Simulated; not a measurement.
**Single-point calculation of CH₅ClOSi₂**

The run: single-point calculation of CH₅ClOSi₂. Method and program: RHF-MP2, frozen core/def2-QZVPP.

The geometry comes from this level: PBE0-D4/def2-TZVP.

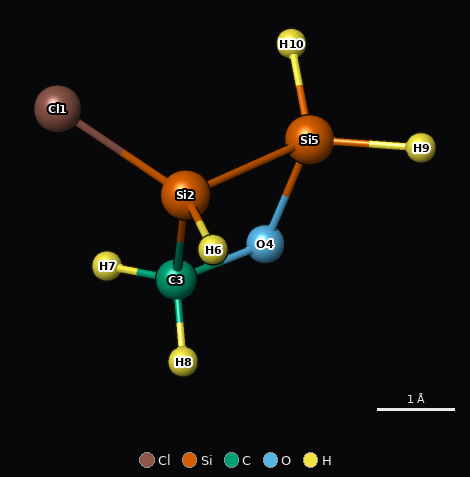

The structure as given in the input (ball-and-stick view, seen at a tilt; atoms are numbered from 1 in the order of the input).

Input file:
```yaml
crystal:
  periodic: [false, false, false]
  atoms:
    - {symbol: Cl, position_ang: [-2.838639, -0.171340, -0.386528]}
    - {symbol: Si, position_ang: [-1.021884, 0.048358, 0.553168]}
    - {symbol: C, position_ang: [0.323259, -1.217288, 0.040154]}
    - {symbol: O, position_ang: [1.370415, -0.309445, -0.366697]}
    - {symbol: Si, position_ang: [0.722299, 1.233872, -0.422121]}
    - {symbol: H, position_ang: [-1.295656, 0.123260, 2.011123]}
    - {symbol: H, position_ang: [0.024029, -1.853756, -0.798242]}
    - {symbol: H, position_ang: [0.692312, -1.858819, 0.845330]}
    - {symbol: H, position_ang: [1.555217, 2.205567, 0.335223]}
    - {symbol: H, position_ang: [0.551949, 1.748492, -1.808407]}
basis:
  gaussian: {orbitals: "def2-QZVPP.json"}
correlation: {method: mp2}
```

Launch command:
```bash
dft run in.yaml --threads 4 --pin off --events-out ev --progress --plain --max-ram 10444MiB
```

What the program printed:
```
Functional definition: HF
  name "HF"
  cite "Fock, Z. Phys. 61, 126 (1930) doi:10.1007/BF01340294"
  parent pbe
  exchange = exact_x
  correlation = 0
2808 factors; integrals over basis functions are off by at most 8.2e-4 eV
mean field evaluation 1: about -31375.8308 eV, gradient 3.8e1 eV
mean field evaluation 2: about -31376.0107 eV, gradient 3.8e1 eV
mean field evaluation 4: about -31379.5287 eV, gradient 4.5e0 eV
mean field evaluation 8: about -31379.6053 eV, gradient 2.7e-1 eV
mean field -31379.60565439 eV, -1153.1792379383 hartree, gradient 2.8e-6 eV, S^2 0.000000; 0 other end points of the search recorded, 0 dependent functions left out
17 core orbitals not correlated: weight in the atoms' cores, before any rotation towards them, 1.000 or more for the frozen orbitals, at most 0.000 for the correlated occupied ones
reference -31379.60565439 eV, -1153.1792379383 hartree; 15, 15 occupied and 442, 442 virtual orbitals, 2808 factors
second order -24.31565749 eV of doubles, -0.00000000 eV of singles
Total energy: -31403.92131189 eV, -1154.0728218694 hartree
```

Summary:

| quantity | value |
| --- | --- |
| outcome | converged |
| total energy | −31403.9213 eV |
| mean-field energy | −31379.6057 eV |
| SCF solution under orbital rotations | stable |
| hardware | 4 threads of Arm Neoverse V1, 23 GiB of memory available, shared host |
| wall time | 24 s (CPU time 91 s) |
| peak memory | 2.9 GiB |
